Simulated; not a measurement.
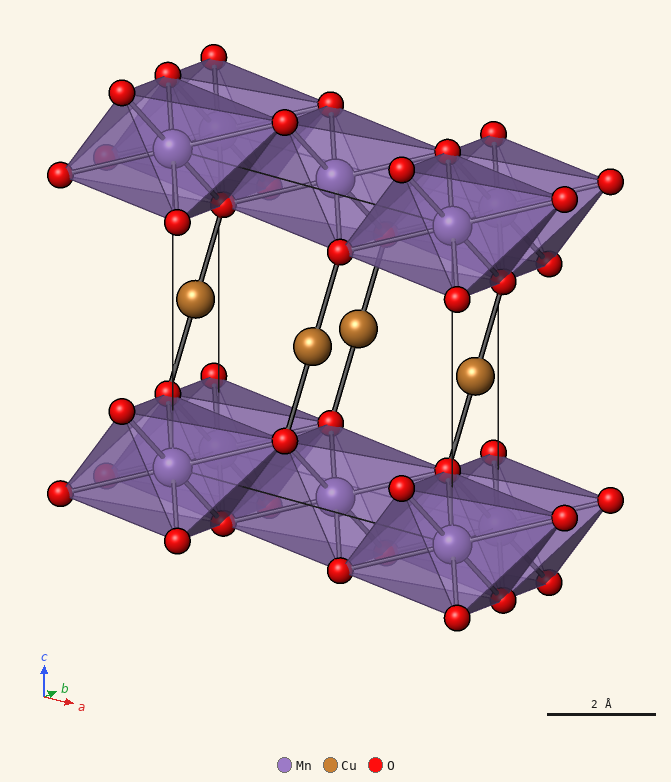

*The input geometry (polyhedral view of the cell 2 times as large as that of the calculation, set on its symmetry axes, seen slightly off an axis; polyhedra are completed across the faces of the cell).*

**Geometry relaxation, with input and output: MnCuO2 (part 1 of 2)**

MnCuO2 (C2/m, 4 atoms in the cell), computed with DFT PBE+U, scalar-relativistic, plane waves, PAW, Ueff = 3.9 eV on Mn d; Ueff = 4 eV on Cu d, spin-polarised.

The structure derives from a Materials Project entry. Figures and captions count atoms from 1; the log counts them from 0 in places.

## Input file
```yaml
crystal:
  lattice:
    - [2.8027731757, -1.4711102366, 0.0193591091]
    - [2.8027731757, 1.4711102366, 0.0193591091]
    - [-1.3863436075, 0.0, 5.8285759957]
  atoms:
    - { symbol: Mn, position: [0.0, 0.0, 0.0], spin: 3.75 }
    - { symbol: Cu, position: [0.5, 0.5, 0.5], spin: 0.05 }
    - { symbol: O, position: [0.599168484, 0.599168484, 0.8206257046] }
    - { symbol: O, position: [0.400831516, 0.400831516, 0.1793742954] }
basis:
  ecutwfc: 420
  ecutrho_ratio: 4
kpoints:
  mp_grid: { grid: [8, 8, 4] }
hamiltonian:
  xc: pbe
  hubbard:
    sites:
      - { species: Mn, l: d, u_eff: 3.9, starting_ns: start.occupation_matrices }
      - { species: Cu, l: d, u_eff: 4.0, starting_ns: start.occupation_matrices }
    ns_hold: { iters: 6 }
  pseudopotentials: { kind: paw, frozen_core: stored }
scf:
  occupations: { method: gaussian, width: 0.05 }
  lower_state_search: "off"
output:
  forces: true
  stress: true
  eigenvalues: true
  populations: true
magnetization:
  spin_polarized: true
relax:
  f_tol: 0.04
  max_steps: 40
  cell: { stress_tol: 0.4, fix: [volume] }
```

Launch command:
```bash
dft run input.yaml --threads 2 --pin off --max-ram 5120MiB --backend cpu --events-out ev --progress --plain --runs-dir out
```

## The program's output
```
Mn: projections on atomic orbitals take those of the free atom [Ne] 3s2 3p6 3d5 4s2, of charge +0.00 (hamiltonian.pseudopotentials.projection_atoms); the dataset's partial waves leave at most 9.0e-7 of an orbital's norm unspanned inside its sphere
Cu: projections on atomic orbitals take those of the free atom [Ne] 3s2 3p6 3d10 4s1, of charge +0.00 (hamiltonian.pseudopotentials.projection_atoms); the dataset's partial waves leave at most 2.0e-6 of an orbital's norm unspanned inside its sphere
O: projections on atomic orbitals take those of the free atom [He] 2s2 2p4, of charge +0.00 (hamiltonian.pseudopotentials.projection_atoms); the dataset's partial waves leave at most 1.9e-8 of an orbital's norm unspanned inside its sphere
hamiltonian.hubbard.sites[].starting_ns: atoms 0, 1 take their starting occupation matrices from start.occupation_matrices, whose run converged (SHA-256 )
Engine: dft, x86_64-unknown-linux-gnu
Pseudopotentials: kind: paw
Pseudopotential: Mn, paw, valence charge 15, recommended cutoff 420 eV (normal), Mn.paw
Pseudopotential: Cu, paw, valence charge 19, recommended cutoff 420 eV (normal), Cu.paw
Pseudopotential: O, paw, valence charge 6, recommended cutoff 420 eV (normal), O.paw
Functional definition: PBE
  parameter kappa = 0.804
  parameter beta = 0.06672455060314922
  exchange = pbe_x(kappa = kappa, mu = beta*pi^2/3)
  correlation = pbe_c(beta = beta)
Crystal: 4 atoms, lattice volume = 48.144 Å³
Basis set: ecut = 420 eV, 927 PW (Γ), exchange–correlation on 48×48×90 points (8 copies of the dense FFT grid, shifted against one another)
Bands: 30, of which v1, the nominal top of the filled ones, is band 23 counted from 1 (22 counted from 0)
Symmetry: 4 space group operations
Space group: C2/m (ITA 12), of the structure as read, at distance tolerance 3.6e-5 Å
Magnetic group: BNS 12.58 (UNI 65), of the structure as read, at distance tolerance 3.6e-5 Å
k-points: 78 of 256
Non-local potential: Mn, projectors of the file, l = 0: 3, l = 1: 2, l = 2: 3, l = 3: 1
Non-local potential: Cu, projectors of the file, l = 0: 3, l = 1: 2, l = 2: 3, l = 3: 1
Non-local potential: O, projectors of the file, l = 0: 2, l = 1: 2, l = 2: 1
PAW form: soft (Blöchl's): semilocal exchange-correlation on the pseudo side does not see the compensation charge
PAW one-centre angular grid: Mn, 590 points (default); XC on 64 Gauss nodes
PAW one-centre angular grid: Cu, 590 points (default); XC on 64 Gauss nodes
PAW one-centre angular grid: O, 110 points (default); XC on 64 Gauss nodes
Initial density: superposition of atomic densities (chi_scale 0.1, normalization cell, long waves kept (reshape's long-wave potential 0.22 eV rms))
Starting moments: Σ|m| = 3.8 μB on 2 of 4 sites
Initial wavefunctions: pseudopotential atomic-orbital guess
Functional: x = pbe(κ = 0.804, μ = 0.2195149727645171), c = pbe(β = 0.06672455060314922)
SCF iter   1: F=—  HF=-11657.036006 eV  |F-HF|=—  |Δ(HF+E_count)|=         —  Δρ=9.12e-2 (↑9.12e-2 ↓5.16e-2)  dr2=7.64e0  dr2_m=4.51e-1  M=4.000 μB ∫|m|=4.134 μB  β_m=0.30  ethr=3.10e-3  ⟨swp⟩=5.1  Hψ=15985  notcnv=0
preconditioner: auto → Kerker (q_TF=auto, 2.708 Å⁻¹)  [metal: Δε(μ)=0.026 eV  Ē_g=10.910 eV  σ=0.050 eV  W_gap=0.29  n_scr=16 (ndim 8)  ℏωp=29.3 eV  f_vac=0.001  D(μ)=0.61/eV (n_scr^D=2)]
spin=Collinear: Kerker preconditioning applied to the charge; magnetization (m = ρ↑ − ρ↓) channel mixes plain (no charge-response kernel on spin).
SCF iter   2: F=—  HF=-11656.161968 eV  |F-HF|=—  |Δ(HF+E_count)|=   8.74e-1  Δρ=3.99e-2 (↑3.99e-2 ↓2.21e-2)  dr2=3.98e-1  dr2_m=2.87e-1  M=4.000 μB ∫|m|=4.207 μB  β_m=0.30  ethr=3.10e-3  ⟨swp⟩=3.0  Hψ=10097  notcnv=0  defer=249
preconditioner: auto → none  [insulator: Δε(μ)=0.280 eV  Ē_g=11.266 eV  σ=0.050 eV  W_gap=1.00  n_scr=16 (ndim 8)  ℏωp=29.3 eV  f_vac=0.001  D(μ)=0.00/eV (n_scr^D=0)  ε∞_Penn≈7.8]
SCF iter   3: F=—  HF=-11656.310978 eV  |F-HF|=—  |Δ(HF+E_count)|=   1.49e-1  Δρ=2.71e-2 (↑2.71e-2 ↓1.66e-2)  dr2=1.30e-1  dr2_m=1.43e-1  M=4.000 μB ∫|m|=4.219 μB  β_m=0.30  ethr=8.65e-4  ⟨swp⟩=2.1  Hψ=6070  notcnv=0  defer=253
SCF iter   4: F=—  HF=-11656.439520 eV  |F-HF|=—  |Δ(HF+E_count)|=   1.29e-1  Δρ=1.45e-2 (↑1.45e-2 ↓1.30e-2)  dr2=1.84e-2  dr2_m=7.22e-2  M=4.000 μB ∫|m|=4.227 μB  β_m=0.30  ethr=2.82e-4  ⟨swp⟩=2.6  Hψ=8389  notcnv=0  defer=253
SCF iter   5: F=—  HF=-11656.497969 eV  |F-HF|=—  |Δ(HF+E_count)|=   5.84e-2  Δρ=1.04e-2 (↑1.04e-2 ↓9.69e-3)  dr2=1.26e-2  dr2_m=3.90e-2  M=4.000 μB ∫|m|=4.241 μB  β_m=0.30  ethr=4.01e-5  ⟨swp⟩=2.1  Hψ=8287  notcnv=0  defer=257
Mixer restart at iter 5: flushing history
spin-set hold released at iteration 5 (site moments contracting): the magnetisation degrees of freedom join the quasi-Newton model from the next iteration; the mixer history was flushed
SCF iter   6: F=—  HF=-11656.521212 eV  |F-HF|=—  |Δ(HF+E_count)|=   2.32e-2  Δρ=7.13e-3 (↑6.57e-3 ↓7.13e-3)  dr2=2.71e-3  dr2_m=1.97e-2  M=4.000 μB ∫|m|=4.243 μB  β_m=0.52  ethr=2.74e-5  ⟨swp⟩=2.2  Hψ=8026  notcnv=0  defer=253
SCF iter   7: F=—  HF=-11656.561715 eV  |F-HF|=—  |Δ(HF+E_count)|=   4.05e-2  Δρ=1.01e-2 (↑1.01e-2 ↓7.21e-3)  dr2=9.94e-2  dr2_m=3.72e-3  M=4.000 μB ∫|m|=4.267 μB  β_m=0.52  ethr=5.90e-6  ⟨swp⟩=2.8  Hψ=9229  notcnv=0  defer=253
Mixer restart at iter 7: flushing history
SCF iter   8: F=—  HF=-11656.547324 eV  |F-HF|=—  |Δ(HF+E_count)|=         —  Δρ=1.18e-3 (↑1.18e-3 ↓1.08e-3)  dr2=2.07e-3  dr2_m=8.02e-5  M=4.000 μB ∫|m|=4.263 μB  β_m=0.52  ethr=5.90e-6  ⟨swp⟩=2.0  Hψ=10353  notcnv=0  defer=253
SCF iter   9: F=—  HF=-11656.548408 eV  |F-HF|=—  |Δ(HF+E_count)|=   1.08e-3  Δρ=2.39e-3 (↑2.39e-3 ↓1.11e-3)  dr2=5.39e-3  dr2_m=2.21e-4  M=4.000 μB ∫|m|=4.272 μB  β_m=0.38  ethr=4.49e-6  ⟨swp⟩=2.0  Hψ=8624  notcnv=0  defer=253  recentre
SCF iter  10: F=—  HF=-11656.547419 eV  |F-HF|=—  |Δ(HF+E_count)|=   9.90e-4  Δρ=4.17e-4 (↑2.54e-4 ↓4.17e-4)  dr2=4.77e-5  dr2_m=3.93e-5  M=4.000 μB ∫|m|=4.270 μB  β_m=0.65  ethr=4.49e-6  ⟨swp⟩=2.1  Hψ=7728  notcnv=0  defer=253
SCF iter  11: F=—  HF=-11656.547774 eV  |F-HF|=—  |Δ(HF+E_count)|=   3.55e-4  Δρ=8.92e-4 (↑8.92e-4 ↓5.69e-4)  dr2=6.21e-4  dr2_m=4.74e-5  M=4.000 μB ∫|m|=4.277 μB  β_m=0.65  ethr=1.04e-7  ⟨swp⟩=2.1  Hψ=8082  notcnv=0  defer=253
SCF iter  12: F=—  HF=-11656.547711 eV  |F-HF|=—  |Δ(HF+E_count)|=   6.33e-5  Δρ=3.65e-4 (↑3.65e-4 ↓1.56e-4)  dr2=5.83e-5  dr2_m=1.79e-5  M=4.000 μB ∫|m|=4.281 μB  β_m=0.74  ethr=1.04e-7  ⟨swp⟩=2.1  Hψ=8125  notcnv=0  defer=253
SCF iter  13: F=—  HF=-11656.547723 eV  |F-HF|=—  |Δ(HF+E_count)|=   1.22e-5  Δρ=1.68e-4 (↑1.68e-4 ↓1.42e-4)  dr2=4.82e-5  dr2_m=2.99e-6  M=4.000 μB ∫|m|=4.283 μB  β_m=0.57  ethr=1.04e-7  ⟨swp⟩=2.0  Hψ=6803  notcnv=0  defer=253
SCF iter  14: F=—  HF=-11656.547711 eV  |F-HF|=—  |Δ(HF+E_count)|=   1.17e-5  Δρ=2.08e-5 (↑2.08e-5 ↓2.08e-5)  dr2=3.06e-7  dr2_m=6.70e-8  M=4.000 μB ∫|m|=4.284 μB  β_m=0.67  ethr=1.04e-7  ⟨swp⟩=2.0  Hψ=6418  notcnv=0  defer=253
SCF iter  15: F=-11656.547711 eV  HF=-11656.547711 eV  |F-HF|=6.95e-10  |Δ(HF+E_count)|=   4.29e-8  Δρ=5.05e-6 (↑3.60e-6 ↓5.05e-6)  dr2=6.98e-9  dr2_m=6.04e-9  M=4.000 μB ∫|m|=4.284 μB  ethr=2.17e-10  ⟨swp⟩=8.7  Hψ=21082  notcnv=0
SCF 1 converged in 15 iterations: F = -11656.547711 eV  dr2 = 6.98e-9
  greatest PAW one-centre occupation: 1.002 electrons in one spin orbital (limit 2), on the Mn atom at site 0 (counted from 0), in its partial waves of l = 1
relax step   1: F+E_penalty+E_count = -11656.54771100 eV  Δ(F+E_penalty+E_count) = +0.000e0 eV  max|allowed force component| = 1.201e-1 eV/Å  Δτ_max = 0.0000 Å  P = +0.095 GPa  Ω = 48.144 Å³  fix = [volume]  reactions: volume +0.095 GPa  (15 SCF iters, dr2 threshold 1.00e-7 eV, accepted)
Basis set: ecut = 420 eV, 933 PW (Γ), exchange–correlation on 48×48×90 points (8 copies of the dense FFT grid, shifted against one another)
Initial density: handed on by an earlier stage of this run
Starting moments: Σ|m| = 3.8 μB on 2 of 4 sites; this step starts from the density that it was given
Initial wavefunctions: those handed on with the density
iter 1 solved again at ethr=1.98e-6 eV; its pass at ethr=3.10e-3 eV (dr2=9.12e-4 eV) is discarded
SCF iter   1: F=—  HF=-11656.555281 eV  |F-HF|=—  |Δ(HF+E_count)|=         —  Δρ=1.27e-3 (↑1.27e-3 ↓8.45e-4)  dr2=9.30e-4  dr2_m=1.46e-4  M=4.000 μB ∫|m|=4.281 μB  β_m=0.30  ethr=1.98e-6  ⟨swp⟩=2.0  Hψ=23823  notcnv=0
preconditioner: auto → none  [insulator: Δε(μ)=0.381 eV  Ē_g=11.442 eV  σ=0.050 eV  W_gap=1.00  n_scr=16 (ndim 8)  ℏωp=29.3 eV  f_vac=0.035  D(μ)=0.00/eV (n_scr^D=0)  ε∞_Penn≈7.6]
SCF iter   2: F=—  HF=-11656.555303 eV  |F-HF|=—  |Δ(HF+E_count)|=   2.20e-5  Δρ=8.50e-4 (↑8.50e-4 ↓6.43e-4)  dr2=3.45e-4  dr2_m=6.95e-5  M=4.000 μB ∫|m|=4.282 μB  β_m=0.29  ethr=1.98e-6  ⟨swp⟩=2.1  Hψ=6358  notcnv=0
SCF iter   3: F=—  HF=-11656.555324 eV  |F-HF|=—  |Δ(HF+E_count)|=   2.08e-5  Δρ=6.00e-4 (↑6.00e-4 ↓3.87e-4)  dr2=9.73e-5  dr2_m=4.72e-5  M=4.000 μB ∫|m|=4.281 μB  β_m=0.37  ethr=7.51e-7  ⟨swp⟩=2.2  Hψ=6839  notcnv=0
SCF iter   4: F=—  HF=-11656.555400 eV  |F-HF|=—  |Δ(HF+E_count)|=   7.58e-5  Δρ=3.75e-4 (↑3.75e-4 ↓2.85e-4)  dr2=7.67e-5  dr2_m=1.40e-5  M=4.000 μB ∫|m|=4.281 μB  β_m=0.31  ethr=2.11e-7  ⟨swp⟩=2.2  Hψ=6539  notcnv=0
SCF iter   5: F=—  HF=-11656.555413 eV  |F-HF|=—  |Δ(HF+E_count)|=   1.30e-5  Δρ=1.06e-4 (↑1.06e-4 ↓7.93e-5)  dr2=1.65e-6  dr2_m=2.62e-6  M=4.000 μB ∫|m|=4.280 μB  β_m=0.36  ethr=1.67e-7  ⟨swp⟩=2.1  Hψ=6434  notcnv=0
SCF iter   6: F=—  HF=-11656.555418 eV  |F-HF|=—  |Δ(HF+E_count)|=   4.88e-6  Δρ=3.79e-5 (↑3.57e-5 ↓3.79e-5)  dr2=2.79e-7  dr2_m=4.37e-7  M=4.000 μB ∫|m|=4.280 μB  β_m=0.44  ethr=3.60e-9  ⟨swp⟩=2.1  Hψ=7562  notcnv=0
SCF iter   7: F=—  HF=-11656.555418 eV  |F-HF|=—  |Δ(HF+E_count)|=   5.60e-7  Δρ=1.40e-5 (↑1.40e-5 ↓1.34e-5)  dr2=2.91e-8  dr2_m=6.07e-8  M=4.000 μB ∫|m|=4.280 μB  β_m=0.44  ethr=6.07e-10  ⟨swp⟩=5.0  Hψ=17807  notcnv=0
Mixer restart at iter 7: flushing history
SCF iter   8: F=—  HF=-11656.555419 eV  |F-HF|=—  |Δ(HF+E_count)|=         —  Δρ=1.32e-5 (↑1.32e-5 ↓1.11e-5)  dr2=3.34e-8  dr2_m=4.40e-8  M=4.000 μB ∫|m|=4.280 μB  β_m=0.44  ethr=6.32e-11  ⟨swp⟩=1.3  Hψ=4896  notcnv=0
SCF iter   9: F=—  HF=-11656.555493 eV  |F-HF|=—  |Δ(HF+E_count)|=   7.39e-5  Δρ=9.07e-5 (↑9.07e-5 ↓2.75e-5)  dr2=1.01e-6  dr2_m=1.31e-6  M=4.000 μB ∫|m|=4.279 μB  β_m=0.36  ethr=6.32e-11  ⟨swp⟩=3.6  Hψ=12273  notcnv=0
SCF iter  10: F=—  HF=-11656.555540 eV  |F-HF|=—  |Δ(HF+E_count)|=   4.66e-5  Δρ=8.19e-5 (↑8.19e-5 ↓6.72e-5)  dr2=3.88e-6  dr2_m=1.13e-6  M=4.000 μB ∫|m|=4.279 μB  β_m=0.63  ethr=6.32e-11  ⟨swp⟩=3.0  Hψ=11565  notcnv=0
SCF iter  11: F=—  HF=-11656.555567 eV  |F-HF|=—  |Δ(HF+E_count)|=   2.76e-5  Δρ=1.63e-4 (↑1.63e-4 ↓7.57e-5)  dr2=1.87e-5  dr2_m=1.91e-6  M=4.000 μB ∫|m|=4.277 μB  β_m=0.54  ethr=6.32e-11  ⟨swp⟩=3.0  Hψ=11696  notcnv=0
SCF iter  12: F=-11656.555565 eV  HF=-11656.555565 eV  |F-HF|=2.90e-7  |Δ(HF+E_count)|=   2.33e-6  Δρ=2.64e-5 (↑1.46e-5 ↓2.64e-5)  dr2=2.80e-7  dr2_m=9.09e-8  M=4.000 μB ∫|m|=4.277 μB  ethr=6.32e-11  ⟨swp⟩=2.9  Hψ=20747  notcnv=0
SCF 2 converged in 12 iterations: F = -11656.555565 eV  dr2 = 2.80e-7
relax step   2: F+E_penalty+E_count = -11656.55556450 eV  Δ(F+E_penalty+E_count) = -7.854e-3 eV  max|allowed force component| = 8.062e-2 eV/Å  Δτ_max = 0.0104 Å  P = +0.899 GPa  Ω = 48.144 Å³  energy of the carried Pulay correction = -2.774e-17 eV  fix = [volume]  reactions: volume +0.899 GPa  (12 SCF iters, dr2 threshold 4.00e-7 eV, accepted)
Basis set: ecut = 420 eV, 937 PW (Γ), exchange–correlation on 48×48×90 points (8 copies of the dense FFT grid, shifted against one another)
iter 1 solved again at ethr=1.09e-6 eV; its pass at ethr=3.10e-3 eV (dr2=5.04e-4 eV) is discarded
SCF iter   1: F=—  HF=-11656.558245 eV  |F-HF|=—  |Δ(HF+E_count)|=         —  Δρ=8.51e-4 (↑8.51e-4 ↓5.84e-4)  dr2=5.22e-4  dr2_m=3.92e-5  M=4.000 μB ∫|m|=4.277 μB  β_m=0.30  ethr=1.09e-6  ⟨swp⟩=2.0  Hψ=25126  notcnv=0
preconditioner: auto → none  [insulator: Δε(μ)=0.430 eV  Ē_g=11.446 eV  σ=0.050 eV  W_gap=1.00  n_scr=16 (ndim 8)  ℏωp=29.3 eV  f_vac=0.037  D(μ)=0.00/eV (n_scr^D=0)  ε∞_Penn≈7.6]
SCF iter   2: F=—  HF=-11656.558178 eV  |F-HF|=—  |Δ(HF+E_count)|=   6.68e-5  Δρ=4.01e-4 (↑4.01e-4 ↓3.38e-4)  dr2=8.81e-5  dr2_m=2.02e-5  M=4.000 μB ∫|m|=4.276 μB  β_m=0.32  ethr=1.09e-6  ⟨swp⟩=2.1  Hψ=6479  notcnv=0
SCF iter   3: F=—  HF=-11656.558181 eV  |F-HF|=—  |Δ(HF+E_count)|=   2.49e-6  Δρ=3.28e-4 (↑3.28e-4 ↓2.24e-4)  dr2=3.99e-5  dr2_m=1.27e-5  M=4.000 μB ∫|m|=4.276 μB  β_m=0.39  ethr=1.91e-7  ⟨swp⟩=2.2  Hψ=6563  notcnv=0
SCF iter   4: F=—  HF=-11656.558195 eV  |F-HF|=—  |Δ(HF+E_count)|=   1.40e-5  Δρ=1.48e-4 (↑1.48e-4 ↓7.49e-5)  dr2=8.01e-6  dr2_m=2.97e-6  M=4.000 μB ∫|m|=4.276 μB  β_m=0.38  ethr=8.67e-8  ⟨swp⟩=2.1  Hψ=6783  notcnv=0
SCF iter   5: F=—  HF=-11656.558197 eV  |F-HF|=—  |Δ(HF+E_count)|=   2.20e-6  Δρ=7.63e-5 (↑4.83e-5 ↓7.63e-5)  dr2=5.25e-6  dr2_m=5.53e-7  M=4.000 μB ∫|m|=4.276 μB  β_m=0.34  ethr=1.74e-8  ⟨swp⟩=2.3  Hψ=7524  notcnv=0
SCF iter   6: F=—  HF=-11656.558197 eV  |F-HF|=—  |Δ(HF+E_count)|=   3.52e-7  Δρ=3.74e-5 (↑3.74e-5 ↓2.85e-5)  dr2=1.98e-7  dr2_m=3.81e-7  M=4.000 μB ∫|m|=4.275 μB  β_m=0.44  ethr=1.14e-8  ⟨swp⟩=1.9  Hψ=5586  notcnv=0
SCF iter   7: F=—  HF=-11656.558197 eV  |F-HF|=—  |Δ(HF+E_count)|=   2.10e-7  Δρ=1.61e-5 (↑1.61e-5 ↓1.11e-5)  dr2=2.25e-8  dr2_m=7.38e-8  M=4.000 μB ∫|m|=4.275 μB  β_m=0.44  ethr=4.30e-10  ⟨swp⟩=3.1  Hψ=15907  notcnv=0
Mixer restart at iter 7: flushing history
SCF iter   8: F=—  HF=-11656.558197 eV  |F-HF|=—  |Δ(HF+E_count)|=         —  Δρ=1.19e-5 (↑1.19e-5 ↓7.57e-6)  dr2=1.09e-8  dr2_m=3.91e-8  M=4.000 μB ∫|m|=4.275 μB  β_m=0.44  ethr=4.89e-11  ⟨swp⟩=2.6  Hψ=7337  notcnv=0
SCF iter   9: F=—  HF=-11656.558222 eV  |F-HF|=—  |Δ(HF+E_count)|=   2.43e-5  Δρ=4.31e-5 (↑4.31e-5 ↓2.72e-5)  dr2=2.91e-7  dr2_m=4.48e-7  M=4.000 μB ∫|m|=4.275 μB  β_m=0.44  ethr=2.36e-11  ⟨swp⟩=3.1  Hψ=12382  notcnv=0
SCF iter  10: F=—  HF=-11656.558235 eV  |F-HF|=—  |Δ(HF+E_count)|=   1.29e-5  Δρ=5.33e-5 (↑4.78e-5 ↓5.33e-5)  dr2=2.24e-6  dr2_m=3.24e-7  M=4.000 μB ∫|m|=4.274 μB  β_m=0.59  ethr=2.36e-11  ⟨swp⟩=5.5  Hψ=19847  notcnv=0
SCF iter  11: F=—  HF=-11656.558240 eV  |F-HF|=—  |Δ(HF+E_count)|=   5.49e-6  Δρ=6.18e-5 (↑6.18e-5 ↓4.43e-5)  dr2=2.35e-6  dr2_m=4.71e-7  M=4.000 μB ∫|m|=4.273 μB  β_m=0.58  ethr=2.36e-11  ⟨swp⟩=3.0  Hψ=11087  notcnv=0
SCF iter  12: F=—  HF=-11656.558241 eV  |F-HF|=—  |Δ(HF+E_count)|=   3.86e-7  Δρ=4.89e-5 (↑4.89e-5 ↓8.30e-6)  dr2=1.59e-6  dr2_m=2.21e-7  M=4.000 μB ∫|m|=4.273 μB  β_m=0.43  ethr=2.36e-11  ⟨swp⟩=3.0  Hψ=10832  notcnv=0
SCF iter  13: F=-11656.558240 eV  HF=-11656.558240 eV  |F-HF|=1.87e-9  |Δ(HF+E_count)|=   1.68e-7  Δρ=9.55e-6 (↑7.62e-6 ↓9.55e-6)  dr2=2.18e-8  dr2_m=2.47e-8  M=4.000 μB ∫|m|=4.273 μB  ethr=2.36e-11  ⟨swp⟩=2.3  Hψ=17818  notcnv=0
SCF 3 converged in 13 iterations: F = -11656.558240 eV  dr2 = 2.18e-8
relax step   3: F+E_penalty+E_count = -11656.55824034 eV  Δ(F+E_penalty+E_count) = -2.676e-3 eV  max|allowed force component| = 2.886e-2 eV/Å  Δτ_max = 0.0033 Å  P = +1.486 GPa  Ω = 48.144 Å³  energy of the carried Pulay correction = -8.323e-17 eV  fix = [volume]  reactions: volume +1.486 GPa  (13 SCF iters, dr2 threshold 4.00e-7 eV, accepted)
Basis set: ecut = 420 eV, 937 PW (Γ), exchange–correlation on 48×48×80 points (8 copies of the dense FFT grid, shifted against one another)
Initial wavefunctions: pseudopotential atomic-orbital guess (no wavefunctions were taken with the density)
iter 1 solved again at ethr=7.77e-8 eV; its pass at ethr=3.10e-3 eV (dr2=3.57e-5 eV) is discarded
```

Timing: the PBE+U fixed-volume relaxation behind this (4 atoms in its input) took 41 s (wall time) on 2 threads of Intel Xeon Platinum 8488C (Sapphire Rapids), with a peak memory of 0.62 GiB. The host was shared, so the time is rough. The program was a development build.
